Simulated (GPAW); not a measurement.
# P K-edge XANES of GaP (R-3m), part 2 of 4

Aim: the dependence of the P K near-edge features of GaP (R-3m) on volume.

GPAW 26.7.0; X-ray absorption from dipole matrix elements to empty bands, plane-wave PAW LDA.

So far. Step 2 (Ground state of the crystal): The mesh shows a gap of 0.72 eV, so the hole is first treated in a charged cell, without the excited electron.

### Step 4. Spectrum with FCH, P atom 3

The holes are 6.7 Å apart. In GPAW the data set carries the hole's charge, so charge=0 means a charged cell and charge=-1 a neutral one. The excited electron is left out and a uniform background balances the charge. After the field has converged, empty bands are computed with the density fixed and the dipole matrix elements are summed.

The absorber has 1 P at 2.21 Å and 3 Ga at 2.40 Å (distorted tetrahedral, site symmetry 3m).

xas.py

```python
import numpy as np
from ase import Atoms
from ase.parallel import parprint, paropen
from gpaw import GPAW, PW, FermiDirac, Mixer, MixerDif, setup_paths
from gpaw.test import gen
setup_paths.insert(0, '.')
gen('P', name='fch1s', xcname='LDA', corehole=(1, 0, 1), write_xml=True)
from gpaw.mpi import world
world.barrier()

atoms = Atoms('Ga6P6',
    cell=[[0, 6.73080201, 0],
     [5.82904553, 3.365401, 0],
     [-1.94301518, -1.12180033, -6.4308101]],
    scaled_positions=[[0, 0.435372, 0.306116],
     [0.33333333, 0.76870533, 0.306116],
     [0.66666667, 0.10203867, 0.306116],
     [0, 0.564628, 0.693884],
     [0.33333333, 0.89796133, 0.693884],
     [0.66666667, 0.23129467, 0.693884],
     [0, 0.057389, 0.172167],
     [0.33333333, 0.39072233, 0.172167],
     [0.66666667, 0.72405567, 0.172167],
     [0, 0.942611, 0.827833],
     [0.33333333, 0.27594433, 0.827833],
     [0.66666667, 0.60927767, 0.827833]],
    pbc=True)
atoms.calc = calc = GPAW(legacy_gpaw=True, mode=PW(430, force_complex_dtype=True), xc='LDA', setups={6: 'fch1s'},
    kpts={'size': (3, 3, 3), 'gamma': True}, occupations=FermiDirac(0.02),
    charge=0, mixer=Mixer(0.1, 5, 50), maxiter=150,
    convergence={'density': 0.0001, 'eigenstates': 1e-6}, txt='scf.txt')
energy = atoms.get_potential_energy() + calc.get_reference_energy()
ef = calc.get_fermi_level()
out = dict(energy=energy, fermi=ef, forces=atoms.get_forces().tolist())
parprint(f'all-electron energy {energy:.4f} eV, Fermi level {ef:.4f} eV')
ev = np.array([[calc.get_eigenvalues(k, s) for k in range(len(calc.get_ibz_k_points()))] for s in range(calc.get_number_of_spins())])
out['homo'], out['lumo'], out['counts'] = ev[ev < ef].max(), ev[ev > ef].min(), sorted(set((ev < ef).sum((0, 2)).tolist()))
out['filled'] = (ev[:, 0] < ef).sum(1).tolist()

from ase.units import Ha
from gpaw.xas import dipole_matrix_elements
nb = int(calc.get_number_of_electrons() / 2) + 153
top, nb = nb, nb + 8 + nb // 12
nscf = calc.fixed_density(kpts={'size': (5, 5, 4), 'gamma': True}, nbands=nb,
    convergence={'bands': top, 'eigenstates': 5e-3}, maxiter=60, txt='nscf.txt')
cell = atoms.cell.array
ops = [cell.T @ U.T @ np.linalg.inv(cell.T) for U in nscf.wfs.kd.symmetry.op_scc]
filled = [24]  # bands filled in the ground state, by spin
E = np.arange(-6, 34, 0.1)
fwhm = np.interp(E, [4, 25], [0.9, 3.5])
Y, X, zero, highest = 0, 0, 1e9, 1e9
for spin in range(nscf.get_number_of_spins()):
    wfs = nscf.wfs
    mine = wfs.bd.get_slice()  # this rank's bands
    A = dipole_matrix_elements(wfs.setups[6])
    eps = np.zeros((wfs.kd.nibzkpts, nb))
    d = np.zeros((3, A.shape[1], wfs.kd.nibzkpts, nb), complex)
    for kpt in wfs.kpt_u:
        if kpt.s == spin and 6 in kpt.P_ani:
            eps[kpt.k, mine] = kpt.eps_n * Ha
            d[:, :, kpt.k, mine] = (kpt.weight * wfs.nspins / 2) ** 0.5 * np.inner(A, kpt.P_ani[6])
    world.sum(eps)
    world.sum(d)
    T = np.einsum('amkn,bmkn->abkn', d, d.conj()).real
    T = sum(np.einsum('ai,ijkn,bj->abkn', R, T, R) for R in ops) / len(ops)
    empty = np.ones_like(eps, bool) & (np.arange(nb) >= filled[spin])
    zero, highest = min(zero, eps[empty].min()), min(highest, eps[:, top - 1].min())
    lines = [(eps, T, empty)] if spin == 0 else lines + [(eps, T, empty)]
for eps, T, empty in lines:
    f = np.einsum('aakn->akn', T).reshape(3, -1)
    x = eps.ravel() - zero
    w = np.interp(x, E, fwhm) / 2.35482
    g = np.exp(-0.5 * ((E[:, None] - x) / w) ** 2) / (w * (2 * np.pi) ** 0.5)
    Y = Y + (f * empty.ravel()) @ g.T
    X = X + (f * ~empty.ravel()) @ g.T
out.update(E=E.round(2).tolist(), xas=Y.tolist(), xes=X.tolist(), zero=zero, valid=highest - zero, nk=len(eps), nb=nb)
for i in range(0, len(E), 10):
    parprint(f'{E[i]:7.2f}', *(f'{v:10.3e}' for v in Y[:, i]))
import json
with paropen('out.json', 'w') as f:
    json.dump(out, f)
```

Run with:

```bash
OMP_NUM_THREADS=1 mpirun -n 4 gpaw python xas.py
```

Numbers of over 12 decimals in the logs are rounded to 6 here.

Output:

```text
Input parameters:
  convergence: {density: 0.0001,
                eigenstates: 1e-06}
  kpts: {gamma: True,
         size: (3, 3, 3)}
  maxiter: 150
  mixer: {backend: pulay,
          beta: 0.1,
          method: separate,
          nmaxold: 5,
          weight: 50}
  mode: {ecut: 430.0,
         force_complex_dtype: True,
         name: pw}
  occupations: {fixmagmom: False,
                name: fermi-dirac,
                width: 0.02}
  setups: {6: fch1s}

Initialize ...

[... PAW data sets ...]

Reference energy: -370326.410313  # eV

Spin-paired calculation

[... convergence settings ...]
Symmetries present (total): 1
  [... symmetry matrices ...]

27 k-points: 3 x 3 x 3 Monkhorst-Pack grid
14 k-points in the irreducible part of the Brillouin zone
       k-points in crystal coordinates                weights
   0:     0.00000000    0.00000000    0.00000000          1/27
   1:     0.00000000    0.00000000    0.33333333          2/27
   2:     0.00000000    0.33333333   -0.33333333          2/27
   3:     0.00000000    0.33333333    0.00000000          2/27
   4:     0.00000000    0.33333333    0.33333333          2/27
   5:     0.33333333   -0.33333333   -0.33333333          2/27
   6:     0.33333333   -0.33333333    0.00000000          2/27
   7:     0.33333333   -0.33333333    0.33333333          2/27
   8:     0.33333333    0.00000000   -0.33333333          2/27
   9:     0.33333333    0.00000000    0.00000000          2/27
          ...
  13:     0.33333333    0.33333333    0.33333333          2/27

Wave functions: Plane wave expansion
  Cutoff energy: 430.000 eV
  Number of coefficients (min, max): 5091, 5129
  Pulay-stress correction: 0.000000 eV/Ang^3 (de/decut=0.000000)
  Using FFTW library
  Wavefunction extrapolation:
    Improved wavefunction reuse through dual PAW basis

Occupation numbers: Fermi-Dirac:
  width: 0.0200  # eV

Eigensolver
   Davidson(niter=2)

Densities:
  Coarse grid: 35*35*35 grid
  Fine grid: 70*70*70 grid
  Total Charge: 1.000000

Density mixing:
  Method: separate
  Backend: pulay
  Linear mixing parameter: 0.1
  old densities: 5
  Width of damping distribution: 1.1
  Damping of long wavelength oscillations: 50

[... Hamiltonian set-up ...]
Number of atoms: 12
Number of atomic orbitals: 48
Number of bands in calculation: 33
Number of valence electrons: 48
Bands to converge: occupied

... initialized

Initializing position-dependent things.

Density initialized from atomic densities
Creating initial wave functions:
  33 bands from LCAO basis set

                     P

          Ga  P    Ga

       P     Ga
          Ga       Ga
               P
             Ga
         P        P

Atomic positions and initial magnetic moments

Positions:
   0 Ga     1.943015    1.121800   -1.968574    ( 0.0000,  0.0000,  0.0000)
   1 Ga     3.886030    4.487201   -1.968574    ( 0.0000,  0.0000,  0.0000)
   2 Ga     0.000000    4.487201   -1.968574    ( 0.0000,  0.0000,  0.0000)
   3 Ga     1.943015    1.121800   -4.462236    ( 0.0000,  0.0000,  0.0000)
   4 Ga     3.886030    4.487201   -4.462236    ( 0.0000,  0.0000,  0.0000)
   5 Ga     0.000000    4.487201   -4.462236    ( 0.0000,  0.0000,  0.0000)
   6 P     -0.000000    0.000000   -1.107173    ( 0.0000,  0.0000,  0.0000)
   7 P      1.943015    3.365401   -1.107173    ( 0.0000,  0.0000,  0.0000)
   8 P      3.886030    6.730802   -1.107173    ( 0.0000,  0.0000,  0.0000)
   9 P      3.886030    2.243601   -5.323637    ( 0.0000,  0.0000,  0.0000)
  10 P     -0.000000    2.243601   -5.323637    ( 0.0000,  0.0000,  0.0000)
  11 P      1.943015    5.609002   -5.323637    ( 0.0000,  0.0000,  0.0000)

Unit cell:
           periodic     x           y           z      points  spacing
  1. axis:    yes    0.000000    6.730802    0.000000    35     0.1665
  2. axis:    yes    5.829046    3.365401    0.000000    35     0.1594
  3. axis:    yes   -1.943015   -1.121800   -6.430810    35     0.1837

  Lengths:   6.730802   6.730802   6.810952
  Angles:  109.233014  99.480119  60.000000

Effective grid spacing dv^(1/3) = 0.1805

iter:   1   -80.003864
iter:   2   -78.044997   -1.39  -0.78
iter:   3   -76.334945   -1.34  -0.85
iter:   4   -76.197698   -2.28  -1.03
iter:   5   -76.155000   -2.23  -1.21
iter:   6   -76.138595   -2.61  -1.85
iter:   7   -76.114955   -3.27  -2.02
iter:   8   -76.117156c  -3.47  -2.41
iter:   9   -76.112927c  -3.82  -2.42
iter:  10   -76.112832c  -5.48  -2.92
iter:  11   -76.112767c  -5.46  -3.03
iter:  12   -76.112770c  -5.52  -3.26
iter:  13   -76.112837c  -5.18  -3.22
iter:  14   -76.112754c  -6.06c -3.29
iter:  15   -76.112740c  -6.00  -3.68
iter:  16   -76.112739c  -7.14c -4.00c

Converged after 16 iterations.

Dipole moment: (-0.819992, -0.473422, 0.053506) |e|*Ang

Energy contributions relative to reference atoms: (reference = -370326.410313)

Kinetic:        +85.007167
Potential:      -91.347837
External:        +0.000000
XC:             -69.765626
Entropy (-ST):   -0.000000
Local:           -0.006443
SIC:             +0.000000
--------------------------
Free energy:    -76.112739
Extrapolated:   -76.112739

Showing only first 2 kpts
 Kpt  Band  Eigenvalues  Occupancy
  0    22      4.44148    2.00000
  0    23      4.48026    2.00000
  0    24      5.18078    0.00000
  0    25      5.74326    0.00000

  1    22      4.31240    2.00000
  1    23      4.32796    2.00000
  1    24      5.35321    0.00000
[...]
Fermi level: 4.83092

Gap: 0.701 eV
Transition (v -> c):
  (s=0, k=0, n=23, [0.00, 0.00, 0.00]) -> (s=0, k=0, n=24, [0.00, 0.00, 0.00])
No difference between direct/indirect transitions

Forces in eV/Ang:
  0 Ga    0.43091    0.24879   -0.49927
  1 Ga   -0.39866    0.16276   -0.54602
  2 Ga   -0.05838   -0.42663   -0.54602
  3 Ga   -0.22179   -0.12805   -0.13701
  4 Ga    0.10799    0.08262   -0.10850
  5 Ga    0.12555    0.05222   -0.10850
  6 P    -0.02257   -0.01303    0.42158
  7 P     0.00534    0.03367    0.38339
  8 P     0.03183   -0.01221    0.38339
  9 P     0.04732    0.02732    0.35910
 10 P    -0.02021   -0.02046    0.19933
 11 P    -0.02782   -0.00727    0.19933
Scalar-relativistic atomic LDA calculation for P (Phosphorus, Z=15)
Core hole in 1s state (1s occupation: 1.0)
450 radial gridpoints.
|------------------------------------------------|
|------------------------------------------------|
[... the atom generator's iteration count ...]

Energy contributions:
-------------------------
Kinetic:     +261.768075
XC:           -17.966184
Potential:   -505.274962
-------------------------
Total:       -261.473071

state      eigenvalue         ekin         rmax
-----------------------------------------------
1s^1.0 :   -82.316117   109.824186        0.067
2s^2.0 :    -7.841975    17.549438        0.402
2p^6.0 :    -6.203561    17.373857        0.327
3s^2.0 :    -0.984498     2.880452        1.418
3p^3.0 :    -0.625684     2.280322        1.541
-----------------------------------------------
(units: Bohr and Hartree)

Generating PAW setup
Kinetic energy of the core from tauc = 249.749155
Cutoffs:
rc(s)=1.800
rc(p)=1.800
rc(d)=1.800
rc(vbar)=1.620
rc(comp)=1.800
rc(nct)=1.800

Kinetic energy of the core states: 249.166204
Charge: 1.0
Core electrons: 9.0
Valence electrons: 5.0
Pseudo-core charge: 0.082129
Shape function alpha=3.086
Pseudo-electron charge 5.474914
state    eigenvalue         norm
--------------------------------
3s(2) :    -0.984498     1.193424
*s    :     0.015502
3p(3) :    -0.625684     1.001979
*p    :     0.374316
*d    :     0.000000
--------------------------------

Diagonalizing with gridspacing h=0.050

state   all-electron     PAW
-------------------------------
3s:      -0.984498    -0.984928
3p:      -0.625684    -0.626173
*d:                   -0.152187
*f:                   -0.017358
-------------------------------
all-electron energy -370402.5231 eV, Fermi level 4.8309 eV
[...]
31.00  2.077e-06  2.073e-06  2.092e-06
  32.00  1.903e-06  1.897e-06  2.192e-06
  33.00  1.950e-06  1.936e-06  2.376e-06
```

The job ended after 2.1 min (4 MPI ranks of Intel Xeon 6975P-C (Granite Rapids), shared host; peak memory 0.61 GiB).

The P K spectrum, P atom 3, full core hole (charged cell) (energy from the lowest empty level; intensity scaled to a mean of 1 over the first 20 eV; polarised curves are means over the symmetry-equivalent atoms):

```csv
E (eV),isotropic,ε ⊥ c,ε ∥ c
-2.0,0.00,0.00,0.00
-0.5,0.03,0.01,0.09
1.0,1.86,1.23,3.12
2.5,1.37,1.21,1.69
4.0,1.60,1.62,1.55
5.5,0.96,1.10,0.69
7.0,0.96,1.09,0.71
8.5,0.95,0.95,0.94
10.0,0.91,0.85,1.04
11.5,0.98,0.94,1.05
13.0,0.84,0.85,0.83
14.5,0.66,0.70,0.59
16.0,0.69,0.69,0.69
17.5,0.74,0.72,0.80
19.0,0.79,0.73,0.89
20.5,0.73,0.68,0.83
22.0,0.68,0.64,0.76
23.5,0.76,0.73,0.82
25.0,0.81,0.78,0.85
26.5,0.76,0.74,0.80
28.0,0.68,0.68,0.68
```

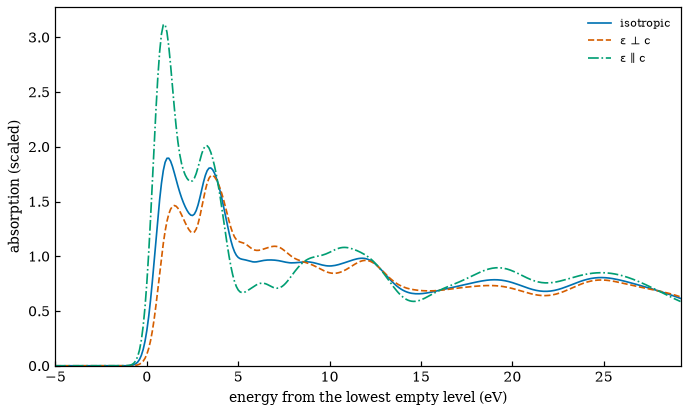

The P K edge, P atom 3, full core hole (charged cell): main maxima at 1.2, 3.5 and 11.8 eV.

Main maxima below 24 eV (height): 1.2 eV (1.90), 3.5 eV (1.81), 11.8 eV (0.98) and 19.0 eV (0.79). A K edge sees empty p states on the absorber.

The hole costs E(hole) − E(ground) = 2141.99 eV, and the lowest empty level of the hole cell on the spectrum's mesh lies at 5.18 eV, which puts the zero at 2147.17 eV. One term is added: -15.84 eV, since the hole is spin-paired here and a spin-polarised one costs that much less in the free atom (computed apart). The photon energy is then 2131.33 eV. The functional and the charged cell's background leave an error in such absolute values: in the free atom LDA prices this hole 8.5 eV below PBE (computed apart), and PBE is itself good to a few eV.

### Step 5. Supercell without a hole, the energy reference

The cell changes for the next run, so it gets a reference energy of its own.

The cell differs from the one that the last finished run ended in (a 6.731 → 6.593 Å, b 6.731 → 6.593 Å, c 6.811 → 6.672 Å).

scf.py

```python
import numpy as np
from ase import Atoms
from ase.parallel import parprint, paropen
from gpaw import GPAW, PW, FermiDirac, Mixer, MixerDif, setup_paths
from gpaw.test import gen
setup_paths.insert(0, '.')
gen('P', name='nch1s', xcname='LDA', corehole=(1, 0, 0), write_xml=True)
from gpaw.mpi import world
world.barrier()

atoms = Atoms('Ga6P6',
    cell=[[0, 6.59340015, 0],
     [5.71005202, 3.29670007, 0],
     [-1.90335067, -1.09890002, -6.29953224]],
    scaled_positions=[[0, 0.435372, 0.306116],
     [0.33333333, 0.76870533, 0.306116],
     [0.66666667, 0.10203867, 0.306116],
     [0, 0.564628, 0.693884],
     [0.33333333, 0.89796133, 0.693884],
     [0.66666667, 0.23129467, 0.693884],
     [0, 0.057389, 0.172167],
     [0.33333333, 0.39072233, 0.172167],
     [0.66666667, 0.72405567, 0.172167],
     [0, 0.942611, 0.827833],
     [0.33333333, 0.27594433, 0.827833],
     [0.66666667, 0.60927767, 0.827833]],
    pbc=True)
atoms.calc = calc = GPAW(legacy_gpaw=True, mode=PW(430, force_complex_dtype=True), xc='LDA', setups={6: 'nch1s'},
    kpts={'size': (3, 3, 3), 'gamma': True}, occupations=FermiDirac(0.02),
    charge=0, mixer=Mixer(0.1, 5, 50), maxiter=150,
    convergence={'density': 0.0001, 'eigenstates': 1e-6}, txt='scf.txt')
energy = atoms.get_potential_energy() + calc.get_reference_energy()
ef = calc.get_fermi_level()
out = dict(energy=energy, fermi=ef, forces=atoms.get_forces().tolist())
parprint(f'all-electron energy {energy:.4f} eV, Fermi level {ef:.4f} eV')
ev = np.array([[calc.get_eigenvalues(k, s) for k in range(len(calc.get_ibz_k_points()))] for s in range(calc.get_number_of_spins())])
out['homo'], out['lumo'], out['counts'] = ev[ev < ef].max(), ev[ev > ef].min(), sorted(set((ev < ef).sum((0, 2)).tolist()))
out['filled'] = (ev[:, 0] < ef).sum(1).tolist()
import json
with paropen('out.json', 'w') as f:
    json.dump(out, f)
```

Run with:

```bash
OMP_NUM_THREADS=1 mpirun -n 4 gpaw python scf.py
```

Output:

```text
Input parameters:
  convergence: {density: 0.0001,
                eigenstates: 1e-06}
  kpts: {gamma: True,
         size: (3, 3, 3)}
  maxiter: 150
  mixer: {backend: pulay,
          beta: 0.1,
          method: separate,
          nmaxold: 5,
          weight: 50}
  mode: {ecut: 430.0,
         force_complex_dtype: True,
         name: pw}
  occupations: {fixmagmom: False,
                name: fermi-dirac,
[...]
3s(2) :    -0.515028     1.126397
*s    :     0.484972
3p(3) :    -0.205646     1.006802
*p    :     0.794354
*d    :     0.000000
--------------------------------

Diagonalizing with gridspacing h=0.050

state   all-electron     PAW
-------------------------------
3s:      -0.515028    -0.515337
3p:      -0.205646    -0.205904
*d:                    0.038554
*f:                    0.072541
-------------------------------
all-electron energy -372544.6159 eV, Fermi level 5.8065 eV
[key lines of the parts left out:]
Converged after 16 iterations.
Dipole moment: (0.000000, 0.000000, -0.000000) |e|*Ang
Free energy:    -60.644411
Fermi level: 5.80648
```

It took 9.7 s on 4 MPI ranks; peak memory 0.25 GiB; 38 s of CPU time.

Reference energy: -372544.616 eV with the cores included.

### Step 6. Spectrum with FCH, P atom 3

Shorter bonds are expected to push antibonding states and scattering resonances up, and longer ones down; the cell is scaled to test that.

Changed against the first core-hole run: volume scale from 1 to 0.94.

xas.py, as its differences from that of step 4:

```diff
@@ -11,5 +11,5 @@
 atoms = Atoms('Ga6P6',
-    cell=[[0, 6.73080201, 0],
-     [5.82904553, 3.365401, 0],
-     [-1.94301518, -1.12180033, -6.4308101]],
+    cell=[[0, 6.59340015, 0],
+     [5.71005202, 3.29670007, 0],
+     [-1.90335067, -1.09890002, -6.29953224]],
     scaled_positions=[[0, 0.435372, 0.306116],
@@ -41,3 +41,3 @@
 from gpaw.xas import dipole_matrix_elements
-nb = int(calc.get_number_of_electrons() / 2) + 153
+nb = int(calc.get_number_of_electrons() / 2) + 144
 top, nb = nb, nb + 8 + nb // 12
```

Run with:

```bash
OMP_NUM_THREADS=1 mpirun -n 4 gpaw python xas.py
```

Output:

```text
Input parameters:
  convergence: {density: 0.0001,
                eigenstates: 1e-06}
  kpts: {gamma: True,
         size: (3, 3, 3)}
  maxiter: 150
  mixer: {backend: pulay,
          beta: 0.1,
          method: separate,
          nmaxold: 5,
          weight: 50}
  mode: {ecut: 430.0,
         force_complex_dtype: True,
         name: pw}
  occupations: {fixmagmom: False,
                name: fermi-dirac,
[...]
*p    :     0.374316
*d    :     0.000000
--------------------------------

Diagonalizing with gridspacing h=0.050

state   all-electron     PAW
-------------------------------
3s:      -0.984498    -0.984928
3p:      -0.625684    -0.626173
*d:                   -0.152187
*f:                   -0.017358
-------------------------------
all-electron energy -370403.2205 eV, Fermi level 5.5678 eV
[...]
32.00  2.036e-06  2.036e-06  2.016e-06
  33.00  1.695e-06  1.699e-06  1.968e-06
[key lines of the parts left out:]
Converged after 16 iterations.
Dipole moment: (-0.808899, -0.467018, 0.087319) |e|*Ang
Free energy:    -76.810236
Fermi level: 5.56780
```

The job ended after 86 s (4 MPI ranks; peak memory 0.57 GiB; 5.7 min of CPU time).

```csv
E (eV),first run,this run
-2.0,0.00,0.00
-1.0,0.00,0.00
0.0,0.32,0.29
1.0,1.86,1.73
2.0,1.49,1.44
3.0,1.61,1.60
4.0,1.60,1.54
5.0,0.99,1.03
6.0,0.95,0.96
7.0,0.96,0.97
8.0,0.94,0.95
9.0,0.95,0.95
10.0,0.91,0.93
11.0,0.95,0.95
12.0,0.98,1.00
13.0,0.84,0.94
14.0,0.69,0.78
15.0,0.66,0.69
16.0,0.69,0.69
17.0,0.73,0.71
18.0,0.76,0.74
19.0,0.79,0.77
20.0,0.76,0.77
21.0,0.70,0.73
22.0,0.68,0.67
23.0,0.72,0.67
24.0,0.79,0.73
25.0,0.81,0.80
26.0,0.78,0.81
27.0,0.73,0.78
28.0,0.68,0.73
```

Against the first run the r.m.s. difference is 5 %. The highest intensity below 16 eV goes from 1.2 eV (1.90) to 1.2 eV (1.80).

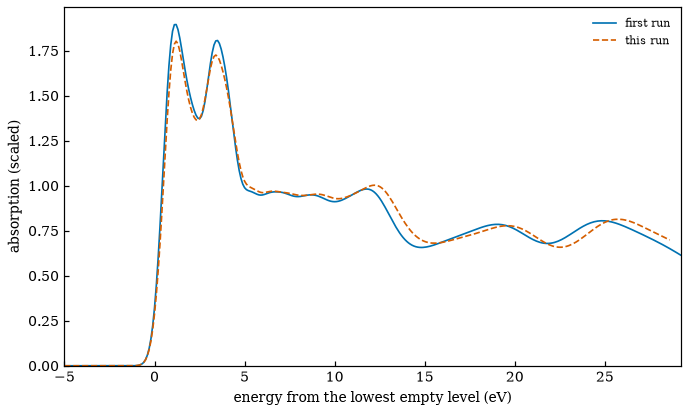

The effect of the change (volume scale from 1 to 0.94).

The photon energy of the zero moves by +0.11 eV.

### Step 7. Reference energy of the supercell

The cell changes for the next run, so it gets a reference energy of its own.

The cell differs from the one that the last finished run ended in (a 6.593 → 6.663 Å, b 6.593 → 6.663 Å, c 6.672 → 6.742 Å).

scf.py, as its differences from that of step 5:

```diff
@@ -11,5 +11,5 @@
 atoms = Atoms('Ga6P6',
-    cell=[[0, 6.59340015, 0],
-     [5.71005202, 3.29670007, 0],
-     [-1.90335067, -1.09890002, -6.29953224]],
+    cell=[[0, 6.66280946, 0],
+     [5.77016225, 3.33140473, 0],
+     [-1.92338742, -1.11046824, -6.36584798]],
     scaled_positions=[[0, 0.435372, 0.306116],
```

Run with:

```bash
OMP_NUM_THREADS=1 mpirun -n 4 gpaw python scf.py
```

Output:

```text
Input parameters:
  convergence: {density: 0.0001,
                eigenstates: 1e-06}
  kpts: {gamma: True,
         size: (3, 3, 3)}
  maxiter: 150
  mixer: {backend: pulay,
          beta: 0.1,
          method: separate,
          nmaxold: 5,
          weight: 50}
  mode: {ecut: 430.0,
         force_complex_dtype: True,
         name: pw}
  occupations: {fixmagmom: False,
                name: fermi-dirac,
[...]
3s(2) :    -0.515028     1.126397
*s    :     0.484972
3p(3) :    -0.205646     1.006802
*p    :     0.794354
*d    :     0.000000
--------------------------------

Diagonalizing with gridspacing h=0.050

state   all-electron     PAW
-------------------------------
3s:      -0.515028    -0.515337
3p:      -0.205646    -0.205904
*d:                    0.038554
*f:                    0.072541
-------------------------------
all-electron energy -372544.6225 eV, Fermi level 5.5069 eV
[key lines of the parts left out:]
Converged after 16 iterations.
Dipole moment: (0.000000, 0.000000, -0.000000) |e|*Ang
Free energy:    -60.651081
Fermi level: 5.50687
```

Run time: 10 s. Hardware: 4 MPI ranks; peak memory 0.26 GiB; 40 s of CPU time.

Reference energy: -372544.622 eV with the cores included.

[end of part 2 of 4]

[Banner, clock and machine lines of the logs are left out without a mark of their own.]

[Logs are printed without paths, hosts, clocks, repeated set-up lines and the standing remarks that a program may print on its own settings, such as how far it seeks lower states.]

[Hosts, paths, dates, database ids (printed as entryN), source tags and the programs' standing remarks are cut or masked in the printed files.]

[Lists of maxima count a maximum above −3 eV only where it reaches 4 % of the highest in the window and stands out from its surroundings by 2 % of it (1.5 % where it reaches 55 %); shoulders and weaker maxima are passed over, and of the rest the first, up to two pre-edge ones and the few strongest are named.]
